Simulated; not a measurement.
Mo₁₃Te₂₈ (charge −1): geometry relaxation (part 1 of 3)

System: Mo₁₃Te₂₈ (defect cell, 41 atoms in the cell, total charge −1).
Method: DFT PBE+D3(BJ), scalar-relativistic, plane waves, PAW, spin-polarised.

The structure derives from a Materials Project entry. It belongs to a series of runs on one base structure; here: Mo vacancy (site d), charge -1, atoms relaxed at the host's cell, started again with a moment of 3 μB.

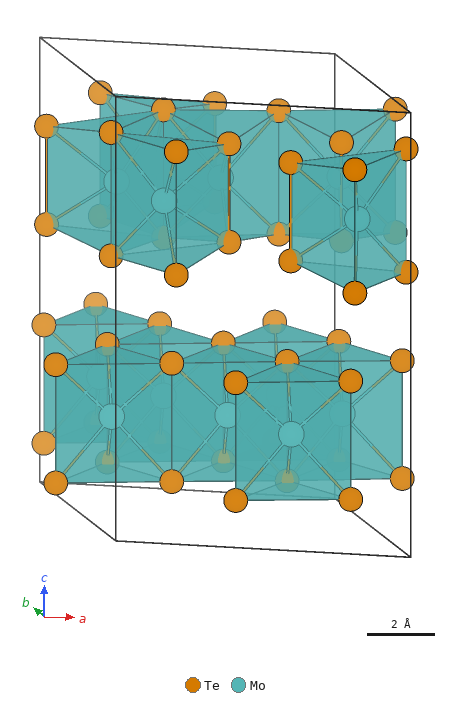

Figure 1. The input geometry (polyhedral view of the cell of the calculation, seen slightly off an axis; polyhedra are completed across the faces of the cell). An atom can appear more than once, as a periodic image.

**Results in brief**

```tsv
quantity	value
outcome	converged
electrons treated	631
free energy	−259883.3558 eV
Fermi energy	13.176 eV
gap on the k-point mesh	none (metallic)
net moment of the cell	0.25 μB
integrated absolute moment	0.28 μB
final volume	1015.79 Å³
largest force (length of the vector) at the end	0.003 eV/Å
hardware	4 threads of Intel Xeon (Granite Rapids), 32 GiB of memory available, shared host
wall time	1.9 min (CPU time 7.2 min)
peak memory	6.9 GiB
```

**Remarks**

The program warns: some starting moments were not kept. The cell is charged and computed with a neutralising background, so its energy and pressure depend on the cell and aren't those of a real crystal.

**Input**
```yaml
crystal:
  lattice:
    - [1.7484856996, -9.085398204, 0.0]
    - [6.9939427984, 6.056932136, 0.0]
    - [0.0, 0.0, 13.7021675325]
  atoms:
    - { symbol: Te, position: [0.6666666667, 0.3333333333, 0.1158568332] }
    - { symbol: Te, position: [0.2389221392, 0.1913352412, 0.1169640343] }
    - { symbol: Te, position: [0.8086647588, 0.047586898, 0.1169640343] }
    - { symbol: Te, position: [0.5238507696, 0.6177085547, 0.1175967541] }
    - { symbol: Te, position: [0.0938577851, 0.4761492304, 0.1175967541] }
    - { symbol: Te, position: [0.3822914453, 0.9061422149, 0.1175967541] }
    - { symbol: Te, position: [0.952413102, 0.7610778608, 0.1169640343] }
    - { symbol: Te, position: [0.8988579356, 0.5181200334, 0.6393755925], spin: 0.5 }
    - { symbol: Te, position: [0.4818799666, 0.3807379021, 0.6393755925], spin: 0.5 }
    - { symbol: Te, position: [0.0458787587, 0.2393230987, 0.6112686517] }
    - { symbol: Te, position: [0.7606769013, 0.8065556601, 0.6112686517] }
    - { symbol: Te, position: [0.3333333333, 0.6666666667, 0.6065725931] }
    - { symbol: Te, position: [0.6192620979, 0.1011420644, 0.6393755925], spin: 0.5 }
    - { symbol: Te, position: [0.1934443399, 0.9541212413, 0.6112686517] }
    - { symbol: Te, position: [0.8988506991, 0.5181058144, 0.8605805955], spin: 0.5 }
    - { symbol: Te, position: [0.4818941856, 0.3807448847, 0.8605805955], spin: 0.5 }
    - { symbol: Te, position: [0.045892103, 0.2393310268, 0.8887102217] }
    - { symbol: Te, position: [0.7606689732, 0.8065610762, 0.8887102217] }
    - { symbol: Te, position: [0.3333333333, 0.6666666667, 0.893399789] }
    - { symbol: Te, position: [0.6192551153, 0.1011493009, 0.8605805955], spin: 0.5 }
    - { symbol: Te, position: [0.1934389238, 0.954107897, 0.8887102217] }
    - { symbol: Te, position: [0.6666666667, 0.3333333333, 0.384141503] }
    - { symbol: Te, position: [0.2389368487, 0.1913402073, 0.3830740057] }
    - { symbol: Te, position: [0.8086597927, 0.0475966415, 0.3830740057] }
    - { symbol: Te, position: [0.5238713958, 0.6177111341, 0.3824381527] }
    - { symbol: Te, position: [0.0938397383, 0.4761286042, 0.3824381527] }
    - { symbol: Te, position: [0.3822888659, 0.9061602617, 0.3824381527] }
    - { symbol: Te, position: [0.9524033585, 0.7610631513, 0.3830740057] }
    - { symbol: Mo, position: [0.2082455218, 0.1718280028, 0.7499811909] }
    - { symbol: Mo, position: [0.8281719972, 0.036417519, 0.7499811909] }
    - { symbol: Mo, position: [0.5223061838, 0.6482121486, 0.749983814] }
    - { symbol: Mo, position: [0.1259059648, 0.4776938162, 0.749983814] }
    - { symbol: Mo, position: [0.3517878514, 0.8740940352, 0.749983814] }
    - { symbol: Mo, position: [0.963582481, 0.7917544782, 0.7499811909] }
    - { symbol: Mo, position: [0.9028176523, 0.5230090338, 0.2500098463] }
    - { symbol: Mo, position: [0.4769909662, 0.3798086185, 0.2500098463] }
    - { symbol: Mo, position: [0.0474060066, 0.2375647881, 0.2500120511] }
    - { symbol: Mo, position: [0.7624352119, 0.8098412184, 0.2500120511] }
    - { symbol: Mo, position: [0.3333333333, 0.6666666667, 0.2500223047] }
    - { symbol: Mo, position: [0.6201913815, 0.0971823477, 0.2500098463] }
    - { symbol: Mo, position: [0.1901587816, 0.9525939934, 0.2500120511] }
  host:
    lattice:
      - [3.4969713992, 0.0, 0.0]
      - [-1.7484856996, 3.028466068, 0.0]
      - [0.0, 0.0, 13.7021675325]
    atoms:
      - { symbol: Te, position: [0.3333333333, 0.6666666667, 0.1173720661] }
      - { symbol: Te, position: [0.6666666667, 0.3333333333, 0.6174164537] }
      - { symbol: Te, position: [0.6666666667, 0.3333333333, 0.8826279339] }
      - { symbol: Te, position: [0.3333333333, 0.6666666667, 0.3825835463] }
      - { symbol: Mo, position: [0.3333333333, 0.6666666667, 0.7500222449] }
      - { symbol: Mo, position: [0.6666666667, 0.3333333333, 0.2499777551] }
total_charge: -1
basis:
  ecutwfc: 420
  xc_grid: 2
kpoints:
  mp_grid: { grid: [2, 2, 2], shift: [0.0, 0.0, 0.0] }
hamiltonian:
  xc: pbe
  dispersion: d3bj
scf:
  occupations: { method: gaussian, width: 0.01 }
output:
  forces: true
  stress: false
  eigenvalues: true
  populations: true
  charged_corrections:
    defect_position: [0.66666667, 0.33333333, 0.75002224]
    epsilon: [[22.4657, 0.0, 0.0], [0.0, 22.4657, 0.0], [0.0, 0.0, 13.2062]]
  write_density: true
  write_potential: true
  elf: true
  volumetric_format: npy
magnetization:
  spin_polarized: true
relax:
  adjacent_minimum: "off"
  f_tol: 0.025
  max_steps: 45
```

Command:
```bash
dft run input.yaml --threads 4 --pin off --max-ram 10240MiB --backend cpu --events-out ev --progress --plain --runs-dir out
```

**Output**
```
Engine: dft, x86_64-unknown-linux-gnu
Pseudopotentials: kind: paw
Pseudopotential: Te, paw, valence charge 16, recommended cutoff 420 eV (normal), Te.paw
Pseudopotential: Mo, paw, valence charge 14, recommended cutoff 420 eV (normal), Mo.paw
Functional definition: PBE
  parameter kappa = 0.804
  parameter beta = 0.06672455060314922
  exchange = pbe_x(kappa = kappa, mu = beta*pi^2/3)
  correlation = pbe_c(beta = beta)
Crystal: 41 atoms, lattice volume = 1015.786 Å³
Basis set: ecut = 420 eV, 19917 PW (Γ), exchange–correlation on 128×128×192 points (8 copies of the dense FFT grid, shifted against one another)
Bands: 381, of which v1, the nominal top of the filled ones, is band 316 counted from 1 (315 counted from 0)
Symmetry: 3 space group operations
Space group: P3 (ITA 143), of the structure as read, at distance tolerance 1.0e-4 Å
Magnetic group: BNS 143.1 (UNI 1231), of the structure as read, at distance tolerance 1.0e-4 Å
k-points: 4 of 8
Non-local potential: Te, projectors of the file, l = 0: 2, l = 1: 2, l = 2: 2, l = 3: 2
Non-local potential: Mo, projectors of the file, l = 0: 3, l = 1: 2, l = 2: 2, l = 3: 1
PAW form: soft (Blöchl's): semilocal exchange-correlation on the pseudo side does not see the compensation charge
PAW one-centre angular grid: Te, 590 points (default); XC on 64 Gauss nodes
PAW one-centre angular grid: Mo, 590 points (default); XC on 64 Gauss nodes
Initial density: superposition of atomic densities (chi_scale 0.1, normalization cell)
Starting moments: Σ|m| = 3 μB on 6 of 41 sites
Initial wavefunctions: pseudopotential atomic-orbital guess
Functional: x = pbe(κ = 0.804, μ = 0.2195149727645171), c = pbe(β = 0.06672455060314922)
SCF iter   1: F=—  HF=-259891.200125 eV  |F-HF|=—  |Δ(HF+E_count)|=         —  Δρ=2.41e-2 (↑2.41e-2 ↓2.38e-2)  dr2=3.12e1  dr2_m=7.07e-2  M=0.500 μB ∫|m|=1.153 μB  β_m=0.30  ethr=3.10e-3  ⟨swp⟩=6.0  Hψ=11115  notcnv=0  defer=5
Mixer restart at iter 1: flushing history
preconditioner: auto → Resta (q_TF=auto, 2.520 Å⁻¹)  ε∞=6.7  [insulator: Δε(μ)=0.091 eV  Ē_g=7.683 eV  σ=0.010 eV  W_gap=0.67  n_scr=286 (ndim 8)  ℏωp=18.3 eV  f_vac=0.004  D(μ)=19.72/eV (n_scr^D=110)  ε∞_Penn≈6.7]
spin=Collinear: Resta preconditioning applied to the charge; magnetization (m = ρ↑ − ρ↓) channel mixes plain (no charge-response kernel on spin).
SCF iter   2: F=—  HF=-259886.285911 eV  |F-HF|=—  |Δ(HF+E_count)|=    4.91e0  Δρ=1.36e-2 (↑1.36e-2 ↓1.35e-2)  dr2=1.14e1  dr2_m=4.03e-2  M=0.500 μB ∫|m|=1.012 μB  β_m=0.43  ethr=3.10e-3  ⟨swp⟩=2.0  Hψ=3867  notcnv=0  defer=468
preconditioner: auto → Kerker (q_TF=auto, 2.520 Å⁻¹)  [metal: Δε(μ)=0.000 eV  Ē_g=7.517 eV  σ=0.010 eV  W_gap=0.00  n_scr=286 (ndim 8)  ℏωp=18.3 eV  f_vac=0.004  D(μ)=14.10/eV (n_scr^D=72)]
spin=Collinear: Kerker preconditioning applied to the charge; magnetization (m = ρ↑ − ρ↓) channel mixes plain (no charge-response kernel on spin).
SCF iter   3: F=—  HF=-259884.523384 eV  |F-HF|=—  |Δ(HF+E_count)|=    1.76e0  Δρ=7.22e-3 (↑7.22e-3 ↓7.19e-3)  dr2=6.26e0  dr2_m=1.19e-2  M=0.500 μB ∫|m|=0.810 μB  β_m=0.72  ethr=1.81e-3  ⟨swp⟩=2.0  Hψ=3390  notcnv=0  defer=468
SCF iter   4: F=—  HF=-259883.515527 eV  |F-HF|=—  |Δ(HF+E_count)|=    1.01e0  Δρ=3.10e-3 (↑2.98e-3 ↓3.10e-3)  dr2=1.16e0  dr2_m=8.85e-4  M=0.318 μB ∫|m|=0.429 μB  β_m=0.64  ethr=9.92e-4  ⟨swp⟩=2.0  Hψ=3820  notcnv=0  defer=468
SCF iter   5: F=—  HF=-259883.367644 eV  |F-HF|=—  |Δ(HF+E_count)|=   1.48e-1  Δρ=1.12e-3 (↑1.12e-3 ↓1.11e-3)  dr2=1.47e-1  dr2_m=3.17e-4  M=0.250 μB ∫|m|=0.311 μB  β_m=0.82  ethr=1.84e-4  ⟨swp⟩=2.4  Hψ=4590  notcnv=0  defer=469
preconditioner: auto → Resta (q_TF=auto, 2.520 Å⁻¹)  ε∞=7.1  [insulator: Δε(μ)=0.035 eV  Ē_g=7.412 eV  σ=0.010 eV  W_gap=0.67  n_scr=286 (ndim 8)  ℏωp=18.3 eV  f_vac=0.005  D(μ)=19.28/eV (n_scr^D=110)  ε∞_Penn≈7.1]
spin=Collinear: Resta preconditioning applied to the charge; magnetization (m = ρ↑ − ρ↓) channel mixes plain (no charge-response kernel on spin).
SCF iter   6: F=—  HF=-259883.381798 eV  |F-HF|=—  |Δ(HF+E_count)|=         —  Δρ=1.72e-3 (↑1.72e-3 ↓1.69e-3)  dr2=4.00e-1  dr2_m=2.93e-5  M=0.250 μB ∫|m|=0.281 μB  β_m=0.82  ethr=2.33e-5  ⟨swp⟩=3.2  Hψ=4367  notcnv=0  defer=464
SCF iter   7: F=—  HF=-259883.420229 eV  |F-HF|=—  |Δ(HF+E_count)|=   3.84e-2  Δρ=2.63e-3 (↑2.58e-3 ↓2.63e-3)  dr2=1.01e0  dr2_m=2.58e-4  M=0.061 μB ∫|m|=0.095 μB  β_m=0.56  ethr=2.33e-5  ⟨swp⟩=3.2  Hψ=5609  notcnv=0  defer=464  recentre
SCF iter   8: F=—  HF=-259883.357838 eV  |F-HF|=—  |Δ(HF+E_count)|=   6.24e-2  Δρ=6.28e-4 (↑6.28e-4 ↓6.21e-4)  dr2=5.38e-2  dr2_m=3.48e-5  M=0.248 μB ∫|m|=0.269 μB  β_m=0.66  ethr=2.33e-5  ⟨swp⟩=3.0  Hψ=4368  notcnv=0  defer=464
SCF iter   9: F=—  HF=-259883.355565 eV  |F-HF|=—  |Δ(HF+E_count)|=   2.27e-3  Δρ=1.82e-4 (↑1.72e-4 ↓1.82e-4)  dr2=4.00e-3  dr2_m=1.26e-5  M=0.249 μB ∫|m|=0.269 μB  β_m=0.75  ethr=8.53e-6  ⟨swp⟩=2.0  Hψ=3454  notcnv=0  defer=464
SCF iter  10: F=—  HF=-259883.356023 eV  |F-HF|=—  |Δ(HF+E_count)|=   4.58e-4  Δρ=1.87e-4 (↑1.84e-4 ↓1.87e-4)  dr2=4.57e-3  dr2_m=1.88e-6  M=0.249 μB ∫|m|=0.272 μB  β_m=0.75  ethr=6.34e-7  ⟨swp⟩=2.0  Hψ=3579  notcnv=0  defer=464
SCF iter  11: F=—  HF=-259883.355742 eV  |F-HF|=—  |Δ(HF+E_count)|=   2.81e-4  Δρ=2.45e-5 (↑2.45e-5 ↓2.23e-5)  dr2=5.12e-5  dr2_m=1.87e-7  M=0.250 μB ∫|m|=0.274 μB  β_m=0.78  ethr=6.34e-7  ⟨swp⟩=2.0  Hψ=3272  notcnv=0  defer=464
SCF iter  12: F=—  HF=-259883.355761 eV  |F-HF|=—  |Δ(HF+E_count)|=   1.93e-5  Δρ=9.36e-6 (↑9.36e-6 ↓9.12e-6)  dr2=8.94e-6  dr2_m=2.83e-8  M=0.250 μB ∫|m|=0.274 μB  β_m=0.89  ethr=8.12e-9  ⟨swp⟩=2.0  Hψ=3682  notcnv=0  defer=464
SCF iter  13: F=-259883.355760 eV  HF=-259883.355766 eV  |F-HF|=5.45e-6  |Δ(HF+E_count)|=   4.42e-6  Δρ=7.27e-6 (↑7.19e-6 ↓7.27e-6)  dr2=6.26e-6  dr2_m=3.32e-9  M=0.250 μB ∫|m|=0.274 μB  ethr=1.42e-9  ⟨swp⟩=16.0  Hψ=26845  notcnv=0
SCF 1 converged in 13 iterations: F = -259883.355760 eV  dr2 = 6.26e-6
  greatest PAW one-centre occupation: 0.998 electrons in one spin orbital (limit 2), on the Mo atom at site 33 (counted from 0), in its partial waves of l = 0
relax step   1: F+E_penalty+E_count = -259883.35576029 eV  Δ(F+E_penalty+E_count) = +0.000e0 eV  max|allowed force component| = 2.473e-3 eV/Å  Δτ_max = 0.0000 Å  (13 SCF iters, dr2 threshold 1.56e-5 eV, accepted)
Initial density: handed on by an earlier stage of this run
Starting moments: Σ|m| = 3 μB on 6 of 41 sites; this step starts from the density that it was given
Initial wavefunctions: those handed on with the density
iter 1 solved again at ethr=8.88e-10 eV; its pass at ethr=3.10e-3 eV (dr2=5.60e-6 eV) is discarded
SCF iter   1: F=—  HF=-259883.355765 eV  |F-HF|=—  |Δ(HF+E_count)|=         —  Δρ=6.97e-6 (↑6.91e-6 ↓6.97e-6)  dr2=5.63e-6  dr2_m=3.18e-9  M=0.250 μB ∫|m|=0.274 μB  β_m=0.65  ethr=8.88e-10  ⟨swp⟩=1.0  Hψ=7104  notcnv=0
preconditioner: auto → Resta (q_TF=auto, 2.520 Å⁻¹)  ε∞=7.1  [insulator: Δε(μ)=0.027 eV  Ē_g=7.393 eV  σ=0.010 eV  W_gap=0.67  n_scr=286 (ndim 8)  ℏωp=18.3 eV  f_vac=0.011  D(μ)=19.37/eV (n_scr^D=110)  ε∞_Penn≈7.1]
spin=Collinear: Resta preconditioning applied to the charge; magnetization (m = ρ↑ − ρ↓) channel mixes plain (no charge-response kernel on spin).
SCF iter   2: F=—  HF=-259883.355766 eV  |F-HF|=—  |Δ(HF+E_count)|=   9.26e-7  Δρ=1.01e-5 (↑1.01e-5 ↓1.01e-5)  dr2=1.34e-5  dr2_m=6.51e-10  M=0.250 μB ∫|m|=0.274 μB  β_m=0.30  ethr=8.88e-10  ⟨swp⟩=2.0  Hψ=5550  notcnv=0
SCF iter   3: F=—  HF=-259883.355765 eV  |F-HF|=—  |Δ(HF+E_count)|=   1.11e-6  Δρ=1.77e-6 (↑1.69e-6 ↓1.77e-6)  dr2=1.68e-7  dr2_m=1.11e-9  M=0.250 μB ∫|m|=0.274 μB  β_m=0.41  ethr=8.88e-10  ⟨swp⟩=2.0  Hψ=3870  notcnv=0
SCF iter   4: F=—  HF=-259883.355765 eV  |F-HF|=—  |Δ(HF+E_count)|=   1.50e-7  Δρ=1.20e-6 (↑1.19e-6 ↓1.20e-6)  dr2=1.25e-7  dr2_m=4.11e-10  M=0.250 μB ∫|m|=0.274 μB  β_m=0.56  ethr=2.66e-11  ⟨swp⟩=2.0  Hψ=3814  notcnv=0
SCF iter   5: F=-259883.355765 eV  HF=-259883.355765 eV  |F-HF|=1.07e-8  |Δ(HF+E_count)|=   7.34e-8  Δρ=4.31e-7 (↑4.04e-7 ↓4.31e-7)  dr2=2.30e-8  dr2_m=3.43e-11  M=0.250 μB ∫|m|=0.274 μB  ethr=1.58e-11  ⟨swp⟩=7.6  Hψ=14915  notcnv=0
the starting moments were not kept: the SCF closed with an absolute magnetisation of 2.7e-1 μB, where they sum to 3 μB in size (6 sites). That is at most 0.1 of that sum.
SCF 2 converged in 5 iterations: F = -259883.355765 eV  dr2 = 2.30e-8
relax step   2: F+E_penalty+E_count = -259883.35576549 eV  Δ(F+E_penalty+E_count) = -5.197e-6 eV  max|allowed force component| = 2.423e-3 eV/Å  Δτ_max = 0.0000 Å  (5 SCF iters, accepted)
```

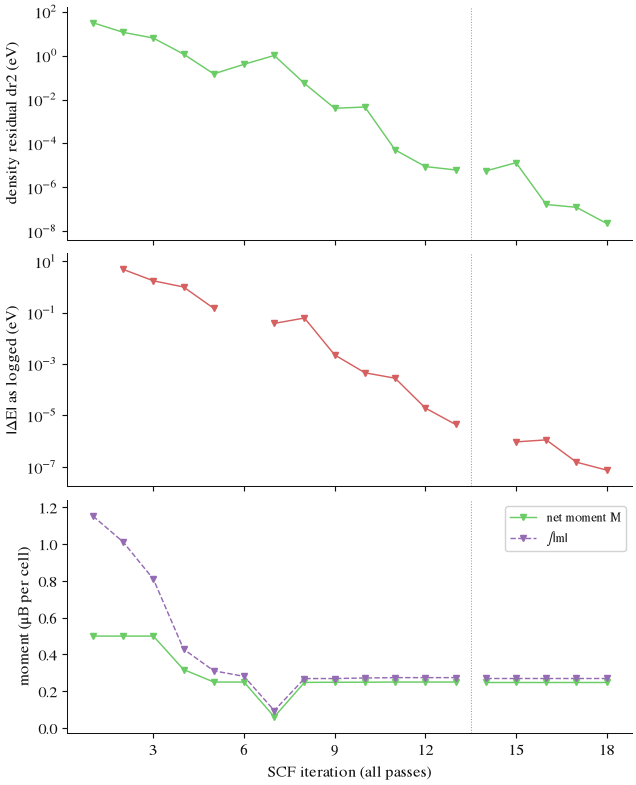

Figure 2. Convergence of the self-consistent field: density residual dr2, size of the energy change and magnetic moment against the SCF iteration. The dotted lines part the SCF passes of the relaxation: geometry steps, rejected trials and re-solves on a re-selected basis. The passes take 13 and 5 iterations. The net moment goes from 0.5 to 0.2 μB per cell.

```
SCF converged after 5 iterations
Magnetization: 0.2497 μB (315.6249 up, 315.3751 down)
Absolute magnetization: 0.2762 μB (∫|ρ↑−ρ↓|, with the PAW one-centre terms)
Spin contamination: 0.0002 ħ² per cell (⟨S²⟩ above its minimum at these occupations)
Per-site moments (μB) at R_I (Å): [(0.0006460680196511533, 1.1219776847143679), (0.0002919661548957473, 1.1202134491690006), (0.0002919661548958861, 1.1202134491690006), (9.392008787011958e-5, 1.1198658653075682), (9.392008787019674e-5, 1.1198658653075677), (9.392008786971062e-5, 1.1198658653075675), (0.00029196615489584854, 1.120213449169001), (0.013362325464254442, 1.1333525281550376), (0.013362325464254088, 1.1333525281550376), (-5.724548235616403e-5, 1.1066462926562013), (-5.7245482356214444e-5, 1.106646292656201), (0.0009903987726232832, 1.1103822334092786), (0.013362325464254412, 1.133352528155038), (-5.724548235617484e-5, 1.106646292656201), (0.013368033957872049, 1.1333706044078715), (0.013368033957871736, 1.1333706044078715), (-5.740192401603035e-5, 1.1066934044695673), (-5.740192401619111e-5, 1.1066934044695673), (0.0009920322274781402, 1.110401849332636), (0.013368033957871752, 1.1333706044078717), (-5.740192401609954e-5, 1.1066934044695667), (0.0006452502471275051, 1.1218961106823486), (0.0002924724483120657, 1.1202510758208817), (0.0002924724483120222, 1.1202510758208817), (9.394856997325978e-5, 1.1199111952432925), (9.394856997336483e-5, 1.1199111952432916), (9.394856997306339e-5, 1.119911195243292), (0.00029247244831201197, 1.1202510758208821), (0.002407753806097059, 1.1066462926562013), (0.0024077538060971425, 1.106646292656201), (0.003951541541213292, 1.1103822334092786), (0.003951541541213133, 1.110382233409279), (0.003951541541213051, 1.1103822334092786), (0.002407753806097246, 1.106646292656201), (0.010266112889857102, 1.1198658653075677), (0.010266112889856937, 1.1198658653075682), (0.0009304220130701525, 1.122169802703166), (0.0009304220130703204, 1.1221698027031655), (0.0011395698326187548, 1.122361162888382), (0.010266112889857053, 1.1198658653075675), (0.0009304220130702796, 1.122169802703166)]
Free energy (F): -259883.355765 eV
Harris-Foulkes:  -259883.355765 eV  (|F-HF|=1.07e-8)
Internal energy: -259883.354797 eV  (E = F + TS)
E sigma→0 (E₀):  -259883.355281 eV
Entropy (-TS):   -0.000968 eV (-0.024 meV/atom)
Fermi energy:    13.175571 eV
```
